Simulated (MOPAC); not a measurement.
# C8H12O2 (tetramethyl-1,3-cyclobutanedione): AM1, part 2 of 2

MOPAC 23.2.5. The steps go on from the part before.

## 3. The doublet cation: a structure relaxation at AM1

calc.mop reads:

```
CYCLES=300 DOUBLET GNORM=0.05 DISP UHF CHARGE=1 AM1 AUX(PRECISION=9) THREADS=1
C8H12O2 optimise

C      0.793163 +1    -2.020835 +1    -0.821933 +1
C     -0.202345 +1    -1.083388 +1    -0.194853 +1
C     -1.501034 +1    -1.764143 +1     0.141351 +1
C     -0.378190 +1     0.240515 +1    -0.966471 +1
O     -0.809530 +1     0.519343 +1    -2.067903 +1
C      0.202349 +1     1.075535 +1     0.193168 +1
C     -0.792952 +1     2.013141 +1     0.820328 +1
C      1.501058 +1     1.756155 +1    -0.143241 +1
C      0.378097 +1    -0.248354 +1     0.964827 +1
O      0.809275 +1    -0.527161 +1     2.066328 +1
H      0.374568 +1    -2.443928 +1    -1.767504 +1
H      1.020337 +1    -2.860038 +1    -0.120172 +1
H      1.745041 +1    -1.486700 +1    -1.060167 +1
H     -1.963149 +1    -2.182051 +1    -0.786089 +1
H     -2.218181 +1    -1.043362 +1     0.604283 +1
H     -1.318265 +1    -2.598620 +1     0.861474 +1
H     -0.373985 +1     2.436521 +1     1.765610 +1
H     -1.744726 +1     1.479063 +1     1.059096 +1
H     -1.020405 +1     2.852127 +1     0.118401 +1
H      1.318180 +1     2.590811 +1    -0.863133 +1
H      1.963503 +1     2.173794 +1     0.784151 +1
H      2.217943 +1     1.035357 +1    -0.606548 +1
```

The run is started by

```sh
$ mopac calc.mop
```

calc.out:

```text
MOPAC v23.2.5
AM1 CALCULATION RESULTS

 *  AM1        - The AM1 Hamiltonian to be used
 *  DOUBLET    - SPIN STATE DEFINED AS A DOUBLET
 *  UHF        - UNRESTRICTED HARTREE-FOCK CALCULATION
 *
 *
 *
 *                 CHARGE ON SYSTEM = +1
 *
 *
 *
 *  THREADS=1  - MULTI-THREADING NOT USED
 *  CYCLES=    - DO A MAXIMUM OF 300 STEPS
 *  GNORM      - EXIT WHEN GRADIENT NORM DROPS BELOW 0.050
 *  AUX        - OUTPUT AUXILIARY INFORMATION
 *  DISP       - PRINT DISPERSION AND HYDROGEN BOND ENERGIES
CYCLES=300 DOUBLET GNORM=0.05 DISP UHF CHARGE=1 AM1 AUX(PRECISION=9) THREADS=1
 C8H12O2 optimise

   ATOM   CHEMICAL          X               Y               Z
  NUMBER   SYMBOL      (ANGSTROMS)     (ANGSTROMS)     (ANGSTROMS)

     1       C          0.79316300  *  -2.02083500  *  -0.82193300  *
     2       C         -0.20234500  *  -1.08338800  *  -0.19485300  *
     3       C         -1.50103400  *  -1.76414300  *   0.14135100  *
     4       C         -0.37819000  *   0.24051500  *  -0.96647100  *
     5       O         -0.80953000  *   0.51934300  *  -2.06790300  *
     6       C          0.20234900  *   1.07553500  *   0.19316800  *
     7       C         -0.79295200  *   2.01314100  *   0.82032800  *
     8       C          1.50105800  *   1.75615500  *  -0.14324100  *
     9       C          0.37809700  *  -0.24835400  *   0.96482700  *
    10       O          0.80927500  *  -0.52716100  *   2.06632800  *
    11       H          0.37456800  *  -2.44392800  *  -1.76750400  *
    12       H          1.02033700  *  -2.86003800  *  -0.12017200  *
    13       H          1.74504100  *  -1.48670000  *  -1.06016700  *
    14       H         -1.96314900  *  -2.18205100  *  -0.78608900  *
    15       H         -2.21818100  *  -1.04336200  *   0.60428300  *
    16       H         -1.31826500  *  -2.59862000  *   0.86147400  *
    17       H         -0.37398500  *   2.43652100  *   1.76561000  *
    18       H         -1.74472600  *   1.47906300  *   1.05909600  *
    19       H         -1.02040500  *   2.85212700  *   0.11840100  *
    20       H          1.31818000  *   2.59081100  *  -0.86313300  *
    21       H          1.96350300  *   2.17379400  *   0.78415100  *
    22       H          2.21794300  *   1.03535700  *  -0.60654800  *

          CARTESIAN COORDINATES

    NO.       ATOM           X           Y           Z

     1         C          0.7932     -2.0208     -0.8219
     2         C         -0.2023     -1.0834     -0.1949
     3         C         -1.5010     -1.7641      0.1414
     4         C         -0.3782      0.2405     -0.9665
     5         O         -0.8095      0.5193     -2.0679
     6         C          0.2023      1.0755      0.1932
     7         C         -0.7930      2.0131      0.8203
     8         C          1.5011      1.7562     -0.1432
     9         C          0.3781     -0.2484      0.9648
    10         O          0.8093     -0.5272      2.0663
    11         H          0.3746     -2.4439     -1.7675
    12         H          1.0203     -2.8600     -0.1202
    13         H          1.7450     -1.4867     -1.0602
    14         H         -1.9631     -2.1821     -0.7861
    15         H         -2.2182     -1.0434      0.6043
    16         H         -1.3183     -2.5986      0.8615
    17         H         -0.3740      2.4365      1.7656
    18         H         -1.7447      1.4791      1.0591
    19         H         -1.0204      2.8521      0.1184
    20         H          1.3182      2.5908     -0.8631
    21         H          1.9635      2.1738      0.7842
    22         H          2.2179      1.0354     -0.6065

           Empirical Formula: C8 H12 O2  =    22 atoms

      MOLECULAR POINT GROUP   :   D2h

 DOUBLET STATE CALCULATION

          UHF CALCULATION, NO. OF ALPHA ELECTRONS =   28
                           NO. OF BETA  ELECTRONS =   27

          Geometry optimization using EF

          DIAGONAL MATRIX USED AS START HESSIAN

 CYCLE:     1 TIME:   0.039 TIME LEFT:  2.00D  GRAD.:   123.187 HEAT:  160.3314
 CYCLE:     2 TIME:   0.047 TIME LEFT:  2.00D  GRAD.:   145.195 HEAT:  160.0318
 CYCLE:     3 TIME:   0.016 TIME LEFT:  2.00D  GRAD.:    60.999 HEAT:  158.9510
 CYCLE:     4 TIME:   0.008 TIME LEFT:  2.00D  GRAD.:    62.765 HEAT:  158.7340
 CYCLE:     5 TIME:   0.023 TIME LEFT:  2.00D  GRAD.:    18.942 HEAT:  158.1033
 CYCLE:     6 TIME:   0.023 TIME LEFT:  2.00D  GRAD.:    20.979 HEAT:  158.0355
 CYCLE:     7 TIME:   0.008 TIME LEFT:  2.00D  GRAD.:    12.612 HEAT:  157.9318
 CYCLE:     8 TIME:   0.031 TIME LEFT:  2.00D  GRAD.:    16.713 HEAT:  157.2413
 CYCLE:     9 TIME:   0.023 TIME LEFT:  2.00D  GRAD.:    24.629 HEAT:  156.1950
 CYCLE:    10 TIME:   0.016 TIME LEFT:  2.00D  GRAD.:    33.262 HEAT:  155.3832
[... 113 lines of further cycles ...]
 CYCLE:   124 TIME:   0.008 TIME LEFT:  2.00D  GRAD.:     1.837 HEAT:  134.5233
 CYCLE:   125 TIME:   0.016 TIME LEFT:  2.00D  GRAD.:     0.304 HEAT:  134.5218
 CYCLE:   126 TIME:   0.016 TIME LEFT:  2.00D  GRAD.:     0.146 HEAT:  134.5217
 CYCLE:   127 TIME:   0.016 TIME LEFT:  2.00D  GRAD.:     0.185 HEAT:  134.5217
 CYCLE:   128 TIME:   0.008 TIME LEFT:  2.00D  GRAD.:     0.127 HEAT:  134.5217
 CYCLE:   129 TIME:   0.016 TIME LEFT:  2.00D  GRAD.:     0.615 HEAT:  134.5218
 CYCLE:   130 TIME:   0.008 TIME LEFT:  2.00D  GRAD.:     0.231 HEAT:  134.5216
 CYCLE:   131 TIME:   0.008 TIME LEFT:  2.00D  GRAD.:     0.153 HEAT:  134.5216
 CYCLE:   132 TIME:   0.008 TIME LEFT:  2.00D  GRAD.:     0.066 HEAT:  134.5215
 CYCLE:   133 TIME:   0.016 TIME LEFT:  2.00D  GRAD.:     0.049 HEAT:  134.5215

     GRADIENT =  0.04886 IS LESS THAN CUTOFF =  0.05000

 -------------------------------------------------------------------------------
 CYCLES=300 DOUBLET GNORM=0.05 DISP UHF CHARGE=1 AM1 AUX(PRECISION=9) THREADS=1
 C8H12O2 optimise

     GEOMETRY OPTIMISED USING EIGENVECTOR FOLLOWING (EF).
     SCF FIELD WAS ACHIEVED

                              AM1 CALCULATION

          FINAL HEAT OF FORMATION =        134.52153 KCAL/MOL =     562.83810 KJ/MOL

          TOTAL ENERGY            =     -41998.11803 KCAL/MOL = ELECTRONIC ENERGY + CORE-CORE REPULSION
          ENERGY OF ATOMS         =      42132.63957 KCAL/MOL
                              SUM =        134.52153 KCAL/MOL
          DISPERSION ENERGY       =          0.00000 KCAL/MOL
                              SUM =        134.52153 KCAL/MOL = FINAL HEAT OF FORMATION

          TOTAL ENERGY            =      -1821.21077 EV
          ELECTRONIC ENERGY       =      -8890.21511 EV
          CORE-CORE REPULSION     =       7069.00434 EV
          COSMO AREA              =        182.61 SQUARE ANGSTROMS
          COSMO VOLUME            =        194.60 CUBIC ANGSTROMS

          GRADIENT NORM           =          0.04886          =       0.01042 PER ATOM
          IONIZATION POTENTIAL    =         13.694148 EV
          ALPHA SOMO LUMO (EV)    =        -13.694 -6.345
          BETA  SOMO LUMO (EV)    =        -15.175 -6.365
          NO. OF ALPHA ELECTRONS  =         28
          NO. OF BETA  ELECTRONS  =         27
          MOLECULAR WEIGHT        =        140.1816         POINT GROUP:  Cs

          MOLECULAR DIMENSIONS (Angstroms)

            Atom       Atom       Distance
            H    19    H    12     6.39867
            H    21    H    14     5.26876
            H    16    O     5     3.93735

          SCF CALCULATIONS        =        143

          WALL-CLOCK TIME         =      1.703 SECONDS
          COMPUTATION TIME        =      1.569 SECONDS

   ATOM   CHEMICAL          X               Y               Z
  NUMBER   SYMBOL      (ANGSTROMS)     (ANGSTROMS)     (ANGSTROMS)

     1       C          0.82894501  *  -2.24315478  *  -0.69919592  *
     2       C         -0.14531915  *  -1.43077237  *   0.03334364  *
     3       C         -1.50982366  *  -1.91332049  *   0.25959299  *
     4       C         -0.41117986  *   0.86213943  *  -1.24611205  *
     5       O         -0.85807394  *   0.72303698  *  -2.30212288  *
     6       C          0.15554247  *   1.08653436  *   0.07531909  *
     7       C         -0.79875623  *   1.96528205  *   0.88493820  *
     8       C          1.51964955  *   1.76056650  *  -0.07655074  *
     9       C          0.33290463  *  -0.27969200  *   0.80228683  *
    10       O          0.83714222  *  -0.28121993  *   1.91441710  *
    11       H          0.34473625  *  -2.76409833  *  -1.56400391  *
    12       H          1.24072387  *  -3.03502513  *  -0.01326058  *
    13       H          1.69012269  *  -1.63549197  *  -1.07247839  *
    14       H         -1.90366282  *  -2.43758751  *  -0.64812999  *
    15       H         -2.20931964  *  -1.08677662  *   0.53876596  *
    16       H         -1.50405372  *  -2.65741752  *   1.10417832  *
    17       H         -0.37326619  *   2.06494692  *   1.91892347  *
    18       H         -1.81139079  *   1.50054615  *   0.96202529  *
    19       H         -0.88319535  *   2.98416707  *   0.43540224  *
    20       H          1.41389069  *   2.78544587  *  -0.50747011  *
    21       H          1.97082404  *   1.84765828  *   0.94780709  *
    22       H          2.20512330  *   1.15109697  *  -0.71355099  *

                             CARTESIAN COORDINATES

   1    C        0.828945014    -2.243154776    -0.699195919
   2    C       -0.145319154    -1.430772367     0.033343638
   3    C       -1.509823663    -1.913320491     0.259592992
   4    C       -0.411179859     0.862139426    -1.246112049
   5    O       -0.858073939     0.723036984    -2.302122880
   6    C        0.155542472     1.086534357     0.075319087
   7    C       -0.798756226     1.965282051     0.884938200
   8    C        1.519649546     1.760566500    -0.076550745
   9    C        0.332904634    -0.279692003     0.802286830
  10    O        0.837142225    -0.281219933     1.914417095
  11    H        0.344736251    -2.764098328    -1.564003913
  12    H        1.240723867    -3.035025129    -0.013260583
  13    H        1.690122691    -1.635491974    -1.072478392
  14    H       -1.903662821    -2.437587514    -0.648129986
  15    H       -2.209319635    -1.086776625     0.538765960
  16    H       -1.504053721    -2.657417517     1.104178315
  17    H       -0.373266194     2.064946924     1.918923466
  18    H       -1.811390785     1.500546148     0.962025290
  19    H       -0.883195352     2.984167066     0.435402244
  20    H        1.413890692     2.785445873    -0.507470110
  21    H        1.970824038     1.847658281     0.947807089
  22    H        2.205123302     1.151096974    -0.713550985

           Empirical Formula: C8 H12 O2  =    22 atoms

      MOLECULAR POINT GROUP   :   Cs

          ALPHA EIGENVALUES
 -48.91351 -45.48970 -41.47550 -39.70792 -33.24371 -32.38581 -31.82027 -29.93236
 -26.49868 -24.78246 -23.64684 -23.58268 -22.18606 -21.09660 -20.41183 -20.31797
 -18.98397 -18.89877 -18.21267 -18.03366 -17.96727 -17.69592 -17.49066 -17.37167
 -17.04390 -16.61199 -15.29995 -13.69415  -6.34533  -6.32187  -4.77783  -3.93551
  -2.61056  -1.81820  -1.69038  -1.17575  -0.94063  -0.45459  -0.38075  -0.37215
  -0.34241  -0.28469   0.07332   0.22795   0.26129   0.41930   0.55890   0.65797
   0.73765   1.04466   1.09535   1.49380

           BETA EIGENVALUES
 -48.89845 -45.36699 -41.43410 -39.07376 -33.24084 -32.38053 -31.79336 -29.85898
 -26.33459 -24.57181 -23.57948 -23.56712 -21.91372 -20.99006 -20.36823 -20.16994
 -18.84812 -18.47854 -18.06428 -17.98189 -17.94908 -17.65004 -17.44855 -17.35230
 -16.82714 -16.55476 -15.17481  -6.36492  -6.32175  -4.78375  -4.16968  -3.94829
  -2.37295  -1.79004  -1.68344  -1.15337  -0.64723  -0.39290  -0.37972  -0.34173
  -0.27484  -0.00646   0.19547   0.23345   0.27601   0.48566   0.75444   0.81011
   0.98024   1.09320   1.16465   1.61340

              NET ATOMIC CHARGES AND DIPOLE CONTRIBUTIONS

  ATOM NO.   TYPE          CHARGE      No. of ELECS.   s-Pop       p-Pop
    1          C          -0.200108        4.2001     1.21467     2.98544
    2          C          -0.233427        4.2334     1.26060     2.97283
    3          C          -0.200633        4.2006     1.21473     2.98590
    4          C           0.453707        3.5463     1.35848     2.18781
    5          O           0.106467        5.8935     1.89602     3.99751
    6          C          -0.097880        4.0979     1.23569     2.86219
    7          C          -0.228746        4.2287     1.23659     2.99216
    8          C          -0.229144        4.2291     1.23661     2.99253
    9          C           0.279856        3.7201     1.23274     2.48740
   10          O          -0.162745        6.1627     1.91129     4.25146
   11          H           0.119771        0.8802     0.88023
   12          H           0.144246        0.8558     0.85575
   13          H           0.089229        0.9108     0.91077
   14          H           0.120167        0.8798     0.87983
   15          H           0.086496        0.9135     0.91350
   16          H           0.144565        0.8554     0.85544
   17          H           0.163018        0.8370     0.83698
   18          H           0.117201        0.8828     0.88280
   19          H           0.123461        0.8765     0.87654
   20          H           0.123365        0.8766     0.87663
   21          H           0.163799        0.8362     0.83620
   22          H           0.117339        0.8827     0.88266
 DIPOLE           X         Y         Z       TOTAL
 POINT-CHG.    -1.055     2.856    -3.106     4.350
 HYBRID        -0.239     0.076    -0.562     0.616
 SUM           -1.294     2.932    -3.668     4.871

          ATOMIC ORBITAL ELECTRON POPULATIONS

     Atom    s        px        py        pz
    1  C   1.21467   0.96745   1.00108   1.01691
    2  C   1.26060   0.99856   0.97009   1.00418
    3  C   1.21473   0.89603   1.02899   1.06088
    4  C   1.35848   0.67444   0.63741   0.87596
    5  O   1.89602   1.38292   1.43209   1.18250
    6  C   1.23569   1.01187   1.07346   0.77687
    7  C   1.23659   0.97977   0.98506   1.02732
    8  C   1.23661   0.87213   1.01791   1.10249
    9  C   1.23274   0.77161   0.84564   0.87015
   10  O   1.91129   1.27043   1.84021   1.14082
   11  H   0.88023
   12  H   0.85575
   13  H   0.91077
   14  H   0.87983
   15  H   0.91350
   16  H   0.85544
   17  H   0.83698
   18  H   0.88280
   19  H   0.87654
   20  H   0.87663
   21  H   0.83620
   22  H   0.88266

                    (SZ)    =    0.500000
                    (S**2)  =    0.761183

          ATOMIC ORBITAL SPIN POPULATIONS

    Atom   Total    s     px     py     pz
         Atomic
    1  C -0.0768 -0.008 -0.024 -0.022 -0.023
    2  C  0.9952  0.065  0.090  0.313  0.527
    3  C -0.0773 -0.008 -0.041 -0.015 -0.013
    4  C -0.0021 -0.000 -0.000 -0.001 -0.000
    5  O  0.0053  0.000  0.000  0.004  0.001
    6  C  0.0119  0.003  0.001  0.009 -0.001
    7  C  0.0001  0.000 -0.000  0.000  0.000
    8  C  0.0001  0.000 -0.000  0.000 -0.000
    9  C -0.0541 -0.010 -0.011 -0.018 -0.014
   10  O  0.0251 -0.000  0.014 -0.000  0.012
   11  H  0.0151  0.015
   12  H  0.0587  0.059
   13  H  0.0124  0.012
   14  H  0.0158  0.016
   15  H  0.0120  0.012
   16  H  0.0583  0.058
   17  H -0.0000 -0.000
   18  H  0.0000  0.000
   19  H  0.0002  0.000
   20  H  0.0002  0.000
   21  H -0.0000 -0.000
   22  H  0.0000  0.000

 *                    *
 * JOB ENDED NORMALLY *
 *                    *

 TOTAL JOB TIME:             1.71 SECONDS

 == MOPAC DONE ==
```

Wall time 2.1 s (1 thread of AMD EPYC 7R43 (Zen 3), shared host).

Steps, from the record of the run:

| step | energy from the first frame kept (eV) | largest force (eV/Å) |
| --- | --- | --- |
| 0 | 0.0000 | 2.7125 |
| 6 | -0.1041 | 0.2298 |
| 12 | -0.2825 | 0.8398 |
| 18 | -0.2935 | 0.3949 |
| 24 | -0.3004 | 0.1918 |
| 30 | -0.3039 | 0.0507 |
| 36 | -0.3045 | 0.0354 |
| 42 | -0.4044 | 3.4018 |
| 48 | -1.0133 | 0.9406 |
| 54 | -1.0868 | 0.2117 |
| 60 | -1.1050 | 0.0912 |
| 66 | -1.1131 | 0.0648 |
| 72 | -1.1159 | 0.0450 |
| 78 | -1.1182 | 0.0199 |
| 84 | -1.1186 | 0.0063 |
| 90 | -1.1188 | 0.0175 |
| 96 | -1.1190 | 0.0085 |
| 102 | -1.1191 | 0.0072 |
| 108 | -1.1192 | 0.0031 |
| 114 | -1.1192 | 0.0038 |
| 120 | -1.1192 | 0.0028 |
| 126 | -1.1192 | 0.0037 |
| 132 | -1.1192 | 0.0009 |

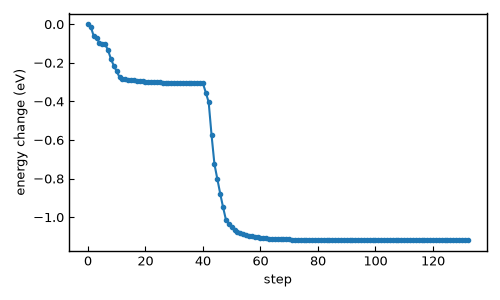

Energy along the run.

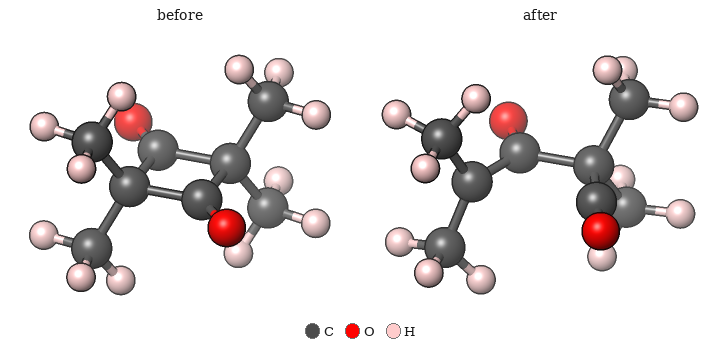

Before and after, at one scale.

After the run. Some bond lengths: C1–C2 1.465 Å, C2–C3 1.465 Å, C4–O5 1.155 Å, C4–C6 1.455 Å, C6–C7 1.529 Å, C6–C8 1.529 Å, C2–C9 1.465 Å, C6–C9 1.558 Å, C9–O10 1.221 Å, C1–H11 1.120 Å, C1–H12 1.126 Å, C1–H13 1.118 Å, C3–H14 1.120 Å, C3–H15 1.118 Å, C3–H16 1.126 Å, C7–H17 1.123 Å. Some angles: C1–C2–C3 120.9°, C1–C2–C9 118.8°, C3–C2–C9 118.8°, O5–C4–C6 178.0°, C4–C6–C7 109.0°, C4–C6–C8 109.0°, C4–C6–C9 109.4°, C7–C6–C8 110.9°, C7–C6–C9 109.1°, C8–C6–C9 109.4°. A long bond or contact: C2–C4 2.639 Å.

## 4. Outcome

The summary covers parts 1 to 2.

Level: AM1.

| quantity | value |
| --- | --- |
| run 1, AM1: total energy at the end | -67.24385 Eh |
| run 1, AM1: dipole moment | 0.00 D |
| run 1, AM1: HOMO energy | -10.13 eV |
| run 1, AM1: LUMO energy | 0.43 eV |
| run 1, AM1: HOMO–LUMO gap | 10.56 eV |
| run 1, AM1: heat of formation | -63.5 kcal/mol |
| doublet cation: total energy at the end | -66.92826 Eh |
| doublet cation: HOMO energy (over α and β) | -13.69 eV |
| doublet cation: LUMO energy (over α and β) | -6.37 eV |
| doublet cation: heat of formation | 134.5 kcal/mol |
| doublet cation: ⟨S²⟩ | 0.761 |
| adiabatic ionisation energy (to the doublet cation, no zero-point term) | 8.588 eV |

In words: The adiabatic ionisation energy (to the doublet cation, no zero-point term) is 8.59 eV (198 kcal/mol). The second species lost a bond as it relaxed, so this leads to another structure. The optimisation (run 1, AM1) took 73 steps and changed the energy by -0.475 eV. The measured heat of formation at 298 K is -73.5 kcal/mol (CRC Handbook of Chemistry and Physics); the method is off by +10.0 kcal/mol. The optimisation (doublet cation) took 132 steps and changed the energy by -1.119 eV. Bonds broke or formed on the way.
